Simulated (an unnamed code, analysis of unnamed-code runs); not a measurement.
## Li vacancy with H in LiTaO3: local vibrational mode against experiment

How near does this set-up come to the measured local vibrational mode? Subject: Li vacancy with H in LiTaO3. Set-up: LDA, 80-site cell, LDA lattice, 420 eV, k: the single point 1/4 1/4 1/4. The model is a cell of 80 host atoms with 1 Li taken out and 1 H put in. The frequencies come from force constants among the defect atom and its neighbours, with the masses of the isotopes named. A local or semilocal functional is the cheapest first rung.

**The experiment.** O-H stretch, 1H: 3475 cm⁻¹, by FT-IR absorption (“Optical Properties of Mg, Fe, Co-Doped Near-Stoichiometric LiTaO3 Single Crystals”, 2012, pmc:5448910). The runs below try to reproduce this.

Calculated with the unnamed code; plane-wave PAW DFT, LDA; relaxation of all atoms of a defect supercell.

## (1) Set-up

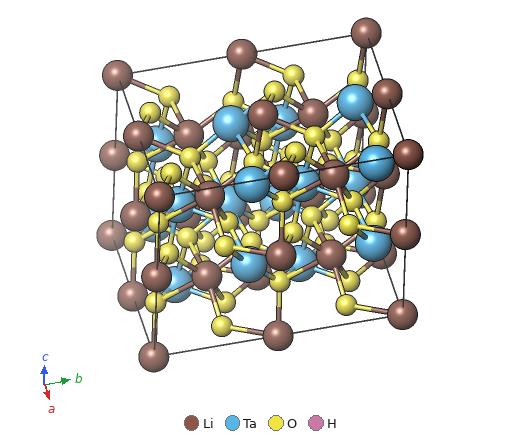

Start, viewed slightly off an axis; lithium brown, tantalum blue, oxygen yellow, hydrogen pink. Bonds to atoms that aren't drawn are left out. H lies hidden behind other atoms in this view. Some periodic images of atoms are drawn too.

The cell holds 80 atoms: 15 Li, 16 Ta, 48 O and 1 H. Its edges and angles: a = 10.828 Å, b = 10.828 Å, c = 10.828 Å, α = 55.9°, β = 55.9°, γ = 55.9°. It derives from LiTaO3 (space group R3c). Nearest the centre at fractional (0.610, 0.610, 0.610): H80 at 1.04 Å, O65 at 1.98 Å, O56 at 1.98 Å, O37 at 1.98 Å, O68 at 2.28 Å, O39 at 2.28 Å, O60 at 2.28 Å, Ta72 at 2.99 Å.

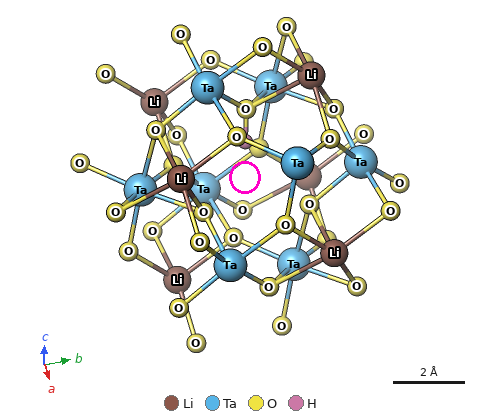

The atoms within 5 Å of the centre. A ring marks the centre wherever it is empty.

The host's primitive cell comes from a first run (plane-wave PAW DFT, LDA; relaxation of the host's cell and atoms): vectors of 5.414, 5.414 and 5.414 Å. That is 10.15 Å³ an atom, 4.0 % under the diffraction cell's volume. The supercell is built on it.

## (2) Relaxation, charge 0

Every later number rests on the structure around the defect, so the atoms are relaxed at the host's lattice first.

File relax/input.yaml:

```yaml
relax:
  f_tol: 0.01
  max_steps: 80
  random_displacement: { amplitude: 0.02, seed: 977 }
crystal:
  lattice:
    - [5.07347771, 2.92917369, 9.10575845]
    - [-5.07347771, 2.92917369, 9.10575845]
    - [0.0, -5.85834748, 9.10575842]
  atoms:
    - { symbol: Li, position: [0.358167255, 0.358167255, 0.358167255] }
    - { symbol: Li, position: [0.108167255, 0.108167255, 0.108167255] }
    - { symbol: Ta, position: [0.000305139, 0.000305139, 0.000305139] }
    - { symbol: Ta, position: [0.250305139, 0.250305139, 0.250305139] }
    - { symbol: O, position: [0.137848679, 0.314723447, 0.44340548] }
    - { symbol: O, position: [0.314723447, 0.44340548, 0.137848679] }
    - { symbol: O, position: [0.44340548, 0.137848679, 0.314723447] }
    - { symbol: O, position: [0.19340548, 0.064723447, 0.387848679] }
    - { symbol: O, position: [0.387848679, 0.19340548, 0.064723447] }
    - { symbol: O, position: [0.064723447, 0.387848679, 0.19340548] }
    - { symbol: Li, position: [0.358167255, 0.358167255, 0.858167255] }
    - { symbol: Li, position: [0.108167255, 0.108167255, 0.608167255] }
    - { symbol: Ta, position: [0.000305139, 0.000305139, 0.500305139] }
    - { symbol: Ta, position: [0.250305139, 0.250305139, 0.750305139] }
    - { symbol: O, position: [0.137848679, 0.314723447, 0.94340548] }
    - { symbol: O, position: [0.314723447, 0.44340548, 0.637848679] }
    - { symbol: O, position: [0.44340548, 0.137848679, 0.814723447] }
    - { symbol: O, position: [0.19340548, 0.064723447, 0.887848679] }
    - { symbol: O, position: [0.387848679, 0.19340548, 0.564723447] }
    - { symbol: O, position: [0.064723447, 0.387848679, 0.69340548] }
    - { symbol: Li, position: [0.358167255, 0.858167255, 0.358167255] }
    - { symbol: Li, position: [0.108167255, 0.608167255, 0.108167255] }
    - { symbol: Ta, position: [0.000305139, 0.500305139, 0.000305139] }
    - { symbol: Ta, position: [0.250305139, 0.750305139, 0.250305139] }
    - { symbol: O, position: [0.137848679, 0.814723447, 0.44340548] }
    - { symbol: O, position: [0.314723447, 0.94340548, 0.137848679] }
    - { symbol: O, position: [0.44340548, 0.637848679, 0.314723447] }
    - { symbol: O, position: [0.19340548, 0.564723447, 0.387848679] }
    - { symbol: O, position: [0.387848679, 0.69340548, 0.064723447] }
    - { symbol: O, position: [0.064723447, 0.887848679, 0.19340548] }
    - { symbol: Li, position: [0.358167255, 0.858167255, 0.858167255] }
    - { symbol: Li, position: [0.108167255, 0.608167255, 0.608167255] }
    - { symbol: Ta, position: [0.000305139, 0.500305139, 0.500305139] }
    - { symbol: Ta, position: [0.250305139, 0.750305139, 0.750305139] }
    - { symbol: O, position: [0.137848679, 0.814723447, 0.94340548] }
    - { symbol: O, position: [0.314723447, 0.94340548, 0.637848679] }
    - { symbol: O, position: [0.44340548, 0.637848679, 0.814723447] }
    - { symbol: O, position: [0.19340548, 0.564723447, 0.887848679] }
    - { symbol: O, position: [0.387848679, 0.69340548, 0.564723447] }
    - { symbol: O, position: [0.064723447, 0.887848679, 0.69340548] }
    - { symbol: Li, position: [0.858167255, 0.358167255, 0.358167255] }
    - { symbol: Li, position: [0.608167255, 0.108167255, 0.108167255] }
    - { symbol: Ta, position: [0.500305139, 0.000305139, 0.000305139] }
    - { symbol: Ta, position: [0.750305139, 0.250305139, 0.250305139] }
    - { symbol: O, position: [0.637848679, 0.314723447, 0.44340548] }
    - { symbol: O, position: [0.814723447, 0.44340548, 0.137848679] }
    - { symbol: O, position: [0.94340548, 0.137848679, 0.314723447] }
    - { symbol: O, position: [0.69340548, 0.064723447, 0.387848679] }
    - { symbol: O, position: [0.887848679, 0.19340548, 0.064723447] }
    - { symbol: O, position: [0.564723447, 0.387848679, 0.19340548] }
    - { symbol: Li, position: [0.858167255, 0.358167255, 0.858167255] }
    - { symbol: Li, position: [0.608167255, 0.108167255, 0.608167255] }
    - { symbol: Ta, position: [0.500305139, 0.000305139, 0.500305139] }
    - { symbol: Ta, position: [0.750305139, 0.250305139, 0.750305139] }
    - { symbol: O, position: [0.637848679, 0.314723447, 0.94340548] }
    - { symbol: O, position: [0.814723447, 0.44340548, 0.637848679] }
    - { symbol: O, position: [0.94340548, 0.137848679, 0.814723447] }
    - { symbol: O, position: [0.69340548, 0.064723447, 0.887848679] }
    - { symbol: O, position: [0.887848679, 0.19340548, 0.564723447] }
    - { symbol: O, position: [0.564723447, 0.387848679, 0.69340548] }
    - { symbol: Li, position: [0.858167255, 0.858167255, 0.358167255] }
    - { symbol: Li, position: [0.608167255, 0.608167255, 0.108167255] }
    - { symbol: Ta, position: [0.500305139, 0.500305139, 0.000305139] }
    - { symbol: Ta, position: [0.750305139, 0.750305139, 0.250305139] }
    - { symbol: O, position: [0.637848679, 0.814723447, 0.44340548] }
    - { symbol: O, position: [0.814723447, 0.94340548, 0.137848679] }
    - { symbol: O, position: [0.94340548, 0.637848679, 0.314723447] }
    - { symbol: O, position: [0.69340548, 0.564723447, 0.387848679] }
    - { symbol: O, position: [0.887848679, 0.69340548, 0.064723447] }
    - { symbol: O, position: [0.564723447, 0.887848679, 0.19340548] }
    - { symbol: Li, position: [0.858167255, 0.858167255, 0.858167255] }
    - { symbol: Ta, position: [0.500305139, 0.500305139, 0.500305139] }
    - { symbol: Ta, position: [0.750305139, 0.750305139, 0.750305139] }
    - { symbol: O, position: [0.637848679, 0.814723447, 0.94340548] }
    - { symbol: O, position: [0.814723447, 0.94340548, 0.637848679] }
    - { symbol: O, position: [0.94340548, 0.637848679, 0.814723447] }
    - { symbol: O, position: [0.69340548, 0.564723447, 0.887848679] }
    - { symbol: O, position: [0.887848679, 0.69340548, 0.564723447] }
    - { symbol: O, position: [0.564723447, 0.887848679, 0.69340548] }
    - { symbol: H, position: [0.522444, 0.6236, 0.717003] }
basis:
  ecutwfc: 420
  xc_grid: 2
hamiltonian:
  xc: lda
kpoints:
  mp_grid: { grid: [1, 1, 1], shift: [0.25, 0.25, 0.25] }
scf:
  occupations: { method: fermi_dirac, width: 0.01 }
  max_iter: 120
output:
  forces: true
checkpoint:
  write: "../relax.run"
  compress: false
  write_wavefunctions: true
  write_every: 100000
```

Launch:

```
$ dft run input.yaml --threads 2 --pin off --max-ram 3768MiB --backend cpu --events-out ev --progress --plain --runs-dir out
```

Numbers of over 12 decimals in the logs are rounded to 6 here.

The log of the run:

```text
[... repeated set-up lines and file paths are left out, and long positions are rounded to six places ...]
Engine: dft, x86_64-unknown-linux-gnu
Pseudopotentials: kind: paw
Pseudopotential: Li, paw, valence charge 3, recommended cutoff 420 eV (normal), Li.paw
Pseudopotential: Ta, paw, valence charge 13, recommended cutoff 420 eV (normal), Ta.paw
Pseudopotential: O, paw, valence charge 6, recommended cutoff 420 eV (normal), O.paw
Pseudopotential: H, paw, valence charge 1, recommended cutoff 420 eV (normal), H.paw
Functional definition: SPW92
  exchange = slater_x
  correlation = pw_c
Crystal: 80 atoms, lattice volume = 811.929 Å³
Basis set: ecut = 420 eV, 15781 PW (Γ), exchange–correlation on 150×150×150 points (8 copies of the dense FFT grid, shifted against one another)
Bands: 351, of which v1, the nominal top of the filled ones, is band 271 counted from 1 (270 counted from 0)
Symmetry: 1 space group operations
k-points: 1
Non-local potential: Li, projectors of the file, l = 0: 3, l = 1: 2, l = 2: 1
Non-local potential: Ta, projectors of the file, l = 0: 3, l = 1: 2, l = 2: 2, l = 3: 1
Non-local potential: O, projectors of the file, l = 0: 2, l = 1: 2, l = 2: 1
Non-local potential: H, projectors of the file, l = 0: 2, l = 1: 1
PAW form: soft (Blöchl's): semilocal exchange-correlation on the pseudo side does not see the compensation charge
PAW frozen core: Ta, regenerated for the run's functional, and the local potential with it (the file was generated under x = pbe(κ = 0.804, μ = 0.219515), c = pbe(β = 0.066725))
PAW frozen core: O, regenerated for the run's functional, and the local potential with it (the file was generated under x = pbe(κ = 0.804, μ = 0.219515), c = pbe(β = 0.066725))
PAW one-centre angular grid: Li, 110 points (default); XC on 64 Gauss nodes
PAW one-centre angular grid: Ta, 590 points (default); XC on 64 Gauss nodes
PAW one-centre angular grid: O, 110 points (default); XC on 64 Gauss nodes
PAW one-centre angular grid: H, 110 points (default); XC on 64 Gauss nodes
Initial density: superposition of atomic densities (neutral atoms: chi_scale 0, normalization atom), corrected by the library's trained network
Initial wavefunctions: pseudopotential atomic-orbital guess
Functional: x = slater, c = lda
SCF iter   1: F=—  HF=-184713.670030 eV  |F-HF|=—  |Δ(HF+E_count)|=         —  Δρ=1.98e-2  dr2=2.97e0  ethr=1.77e-3  ⟨swp⟩=6.0  Hψ=1447  notcnv=0  defer=3
preconditioner: auto → Resta (q_TF=auto, 2.551 Å⁻¹)  ε∞=5.2  [insulator: Δε(μ)=3.296 eV  Ē_g=12.479 eV  σ=0.010 eV  W_gap=1.00  n_scr=210 (ndim 8)  ℏωp=25.5 eV  f_vac=0.017  D(μ)=0.00/eV (n_scr^D=0)  ε∞_Penn≈5.2]
SCF iter   2: F=—  HF=-184712.943459 eV  |F-HF|=—  |Δ(HF+E_count)|=   7.27e-1  Δρ=6.00e-3  dr2=1.35e-1  ethr=5.47e-4  ⟨swp⟩=2.0  Hψ=550  notcnv=0  defer=75
SCF iter   3: F=—  HF=-184712.901329 eV  |F-HF|=—  |Δ(HF+E_count)|=   4.21e-2  Δρ=2.34e-3  dr2=2.41e-2  ethr=2.50e-5  ⟨swp⟩=2.0  Hψ=522  notcnv=0  defer=75
SCF iter   4: F=—  HF=-184712.892472 eV  |F-HF|=—  |Δ(HF+E_count)|=   8.86e-3  Δρ=7.15e-4  dr2=3.36e-3  ethr=4.45e-6  ⟨swp⟩=2.0  Hψ=536  notcnv=0  defer=75
SCF iter   5: F=—  HF=-184712.891826 eV  |F-HF|=—  |Δ(HF+E_count)|=   6.45e-4  Δρ=2.67e-4  dr2=5.58e-4  ethr=6.20e-7  ⟨swp⟩=2.0  Hψ=468  notcnv=0  defer=75
SCF iter   6: F=—  HF=-184712.891383 eV  |F-HF|=—  |Δ(HF+E_count)|=   4.43e-4  Δρ=6.31e-5  dr2=3.32e-5  ethr=1.03e-7  ⟨swp⟩=2.0  Hψ=499  notcnv=0  defer=75
SCF iter   7: F=—  HF=-184712.891382 eV  |F-HF|=—  |Δ(HF+E_count)|=   9.17e-7  Δρ=2.94e-5  dr2=6.86e-6  ethr=6.12e-9  ⟨swp⟩=3.0  Hψ=469  notcnv=0  defer=75
SCF iter   8: F=-184712.891381 eV  HF=-184712.891381 eV  |F-HF|=4.57e-7  |Δ(HF+E_count)|=   4.01e-7  Δρ=9.67e-6  dr2=7.50e-7  ethr=4.61e-10  ⟨swp⟩=5.0  Hψ=1074  notcnv=0
SCF 1 converged in 8 iterations: F = -184712.891381 eV  dr2 = 7.50e-7
  greatest PAW one-centre occupation: 1.000 electrons in one spin orbital (limit 2), on the Li atom at site 1 (counted from 0), in its partial waves of l = 0
relax step   1: F+E_penalty+E_count = -184712.89138094 eV  Δ(F+E_penalty+E_count) = +0.000e0 eV  max|allowed force component| = 3.549e0 eV/Å  Δτ_max = 0.0000 Å  (8 SCF iters, dr2 threshold 2.50e-6 eV, accepted)
[... the SCF cycles and remarks between the steps are left out from here to the last step ...]
relax step   2: F+E_penalty+E_count = -184713.89387528 eV  Δ(F+E_penalty+E_count) = -1.002e0 eV  max|allowed force component| = 7.580e-1 eV/Å  Δτ_max = 0.1847 Å  (7 SCF iters, dr2 threshold 1.00e-4 eV, accepted)
relax step   3: F+E_penalty+E_count = -184713.97180202 eV  Δ(F+E_penalty+E_count) = -7.793e-2 eV  max|allowed force component| = 4.459e-1 eV/Å  Δτ_max = 0.1283 Å  (6 SCF iters, dr2 threshold 3.59e-5 eV, accepted)
relax step   4: F+E_penalty+E_count = -184714.00881250 eV  Δ(F+E_penalty+E_count) = -3.701e-2 eV  max|allowed force component| = 2.463e-1 eV/Å  Δτ_max = 0.1254 Å  (6 SCF iters, dr2 threshold 1.24e-5 eV, accepted)
relax step   5: F+E_penalty+E_count = -184714.02342265 eV  Δ(F+E_penalty+E_count) = -1.461e-2 eV  max|allowed force component| = 1.614e-1 eV/Å  Δτ_max = 0.0489 Å  (5 SCF iters, dr2 threshold 1.85e-5 eV, accepted)
relax step   6: F+E_penalty+E_count = -184714.02798033 eV  Δ(F+E_penalty+E_count) = -4.558e-3 eV  max|allowed force component| = 6.232e-2 eV/Å  Δτ_max = 0.0238 Å  (5 SCF iters, dr2 threshold 7.94e-6 eV, accepted)
relax step   7: F+E_penalty+E_count = -184714.02948513 eV  Δ(F+E_penalty+E_count) = -1.505e-3 eV  max|allowed force component| = 3.050e-2 eV/Å  Δτ_max = 0.0234 Å  (6 SCF iters, dr2 threshold 5.79e-7 eV, accepted)
relax step   8: F+E_penalty+E_count = -184714.02980012 eV  Δ(F+E_penalty+E_count) = -3.150e-4 eV  max|allowed force component| = 2.190e-2 eV/Å  Δτ_max = 0.0127 Å  (7 SCF iters, dr2 threshold 1.39e-7 eV, accepted)
relax step   9: F+E_penalty+E_count = -184714.03010989 eV  Δ(F+E_penalty+E_count) = -3.098e-4 eV  max|allowed force component| = 6.749e-3 eV/Å  Δτ_max = 0.0084 Å  (7 SCF iters, dr2 threshold 1.15e-7 eV, accepted)
iter 1 solved again at ethr=1.80e-12 eV; its pass at ethr=3.10e-3 eV (dr2=9.76e-9 eV) is discarded
SCF iter   1: F=—  HF=-184714.030110 eV  |F-HF|=—  |Δ(HF+E_count)|=         —  Δρ=1.03e-6  dr2=9.71e-9  ethr=1.80e-12  ⟨swp⟩=2.0  Hψ=1182  notcnv=0  defer=75
SCF iter   2: F=-184714.030110 eV  HF=-184714.030110 eV  |F-HF|=3.20e-10  |Δ(HF+E_count)|=  2.62e-10  Δρ=5.40e-7  dr2=3.45e-9  ethr=1.79e-12  ⟨swp⟩=3.0  Hψ=645  notcnv=0
SCF 10 converged in 2 iterations: F = -184714.030110 eV  dr2 = 3.45e-9
relax step  10: F+E_penalty+E_count = -184714.03010989 eV  Δ(F+E_penalty+E_count) = -1.106e-9 eV  max|allowed force component| = 6.754e-3 eV/Å  Δτ_max = 0.0000 Å  (2 SCF iters, accepted)
NSCF: frozen V_eff on 1 k-points
the band table was solved once a step of the walk had ended and its energy, with any forces and stress, was formed, with the checks that follow a solve (1446 applications of the Hamiltonian). They found nothing against the state; [...]
SCF converged after 2 iterations
Free energy (F): -184714.030110 eV
Harris-Foulkes:  -184714.030110 eV  (|F-HF|=3.20e-10)
Internal energy: -184714.030110 eV  (E = F + TS)
E sigma→0 (E₀):  -184714.030110 eV
Fermi energy:    9.758126 eV
--- Per-component energies (eV) ---
  E_band       = -4550.961894
  E_kinetic    = 14576.358573
  E_local      = -31198.747187  (includes V_loc(G=0)·N_el)
  E_nonlocal   = 2233.916299
  E_hartree    = 10823.442335
  E_xc         = -7118.822650
  E_vxc        = -7960.787526  (∫ρ·V_xc dr)
  E_paw        = -137741.328569  (= ΣΔE_a)
  E_vpaw       = -3848.710501  (= ΣTr[D̂ρ^β])
  E_aug_tail   = 0.123735  (compensation charges beyond the density's cutoff)
  E_ewald      = -36297.767321
  E_core_change = 8.794676  (= ΣΔE_core)
  E_smearing   = -0.000000  (= −TS)
  E_closure    = 0.000000  (closes the sum)
  Σ components = -184714.030110   (vs F -184714.030110, Δ=0.00e0)
--- Forces (eV/Å), atoms counted from 1 ---
  atom   1  Li     0.00377432    -0.00114271    -0.00021208
  atom   2  Li     0.00075799    -0.00191815    -0.00234265
  [... 31 atoms left out ...]
  atom  34  Ta    -0.00426726    -0.00461957     0.00088601
  [... 1 atom left out ...]
  atom  36  O      0.00163604     0.00379189     0.00182480
  atom  37  O     -0.00042353     0.00023260     0.00235183
  [... 1 atom left out ...]
  atom  39  O      0.00289815     0.00312828    -0.00313387
  [... 16 atoms left out ...]
  atom  56  O     -0.00111233     0.00331711     0.00106887
  [... 3 atoms left out ...]
  atom  60  O     -0.00228806     0.00147371    -0.00345750
  [... 2 atoms left out ...]
  atom  63  Ta    -0.00033852    -0.00229826    -0.00109385
  [... 1 atom left out ...]
  atom  65  O      0.00124317     0.00067830    -0.00227219
  [... 2 atoms left out ...]
  atom  68  O      0.00158316    -0.00150608     0.00107218
  [... 11 atoms left out ...]
  atom  80  H     -0.00001155    -0.00026282    -0.00057467
  max |Σ_I F_I| component: 7.56e-6 eV/Å
--- Band table (eV) ---
  k-point 0: bands = ["-59.0940", "-59.0174", "-58.9963", "-58.9732", [... 343 left out ...] "18.3607", "18.4095", "18.4293", "18.4828"]
--- Relaxed structure (10 steps of the walk, 10 accepted, 0 SCFs on fresh bases) ---
  F+E_penalty+E_count = -184714.03010989 eV   max|allowed force component| = 6.754e-3 eV/Å
  atoms:
    - { symbol: Li, position: [0.352100, 0.355685, 0.368050] }
    - { symbol: Li, position: [0.112066, 0.106754, 0.104210] }
    [... 31 atoms left out ...]
    - { symbol: Ta, position: [0.245893, 0.753779, 0.745859] }
    [... 1 atom left out ...]
    - { symbol: O, position: [0.314562, 0.942871, 0.636257] }
    - { symbol: O, position: [0.454859, 0.636041, 0.806006] }
    [... 1 atom left out ...]
    - { symbol: O, position: [0.381553, 0.695783, 0.563544] }
    [... 16 atoms left out ...]
    - { symbol: O, position: [0.817489, 0.438325, 0.643174] }
    [... 3 atoms left out ...]
    - { symbol: O, position: [0.561050, 0.383385, 0.695855] }
    [... 2 atoms left out ...]
    - { symbol: Ta, position: [0.502035, 0.490608, 0.015661] }
    [... 1 atom left out ...]
    - { symbol: O, position: [0.639958, 0.820517, 0.437890] }
    [... 2 atoms left out ...]
    - { symbol: O, position: [0.694903, 0.561248, 0.382804] }
    [... 11 atoms left out ...]
    - { symbol: H, position: [0.552646, 0.625909, 0.710103] }
```

It took 2 min on 2 threads of Intel Xeon Platinum 8559C (Emerald Rapids), shared host; peak memory 1.9 GiB; 3.8 min of CPU time.

(Part 1 of 2 ends here.)

[Logs are printed without paths, hosts, clocks, repeated set-up lines and the standing remarks that a program may print on its own settings, such as how far it seeks lower states.]

[Hosts, paths, dates, database ids (printed as entryN), source tags and the programs' standing remarks are cut or masked in the printed files.]

[For some hosts the program warned that the k-mesh of the response run may be too coarse for force constants and the static dielectric constant; such warnings are not shown here.]
